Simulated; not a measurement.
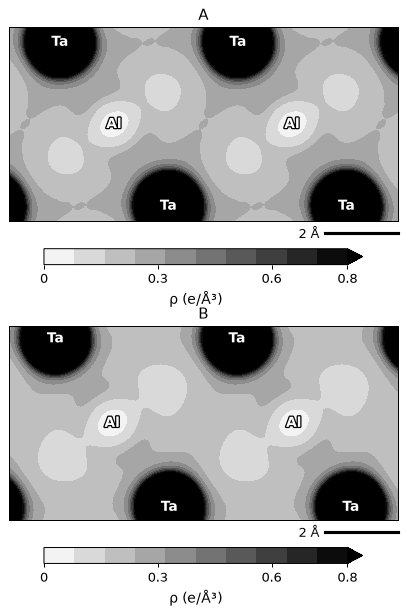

TaAl3. The valence electron density of two cells that differ in size and shape, on the (001) plane of each (indices in the axes of the calculation cell), at one length scale and on one colour scale; one has 15.0 and the other 16.3 Å³ an atom.

The calculation used an electronic-structure code, DFT PBEsol, scalar-relativistic, plane waves, PAW.

In a PAW calculation such maps are meaningful between the atoms, not at the nuclei.

The larger cell:

```
Ta Al
1.0
    -1.98155    1.98155    4.14520
     1.98155   -1.98155    4.14520
     1.98155    1.98155   -4.14520
Ta Al
1 3
Direct
  0.50000 0.50000 0.00000
  0.00000 0.00000 0.00000
  0.75000 0.25000 0.50000
  0.25000 0.75000 0.50000
```

The smaller cell: a = 4.907 Å, b = 4.907 Å, c = 4.907 Å, α = 134.07°, β = 134.07°, γ = 66.98°.

**Which panel shows the smaller cell, and what does the compression change?**

Panel A is the smaller cell, by 8 % in volume. From the larger cell to the smaller, Ta–Al goes from 2.80 to 2.71 Å, and the density at its midpoint from 0.27 to 0.3 e/Å³; the pressure goes from −5 to 6 GPa.

Time and hardware: of two timed runs behind this (PBEsol single point; inputs of 4 atoms), the shorter took 7.4 s of wall time and the longer 8.3 s, on 2 threads of Arm Neoverse V2. The hosts were shared, and the program was a development build.
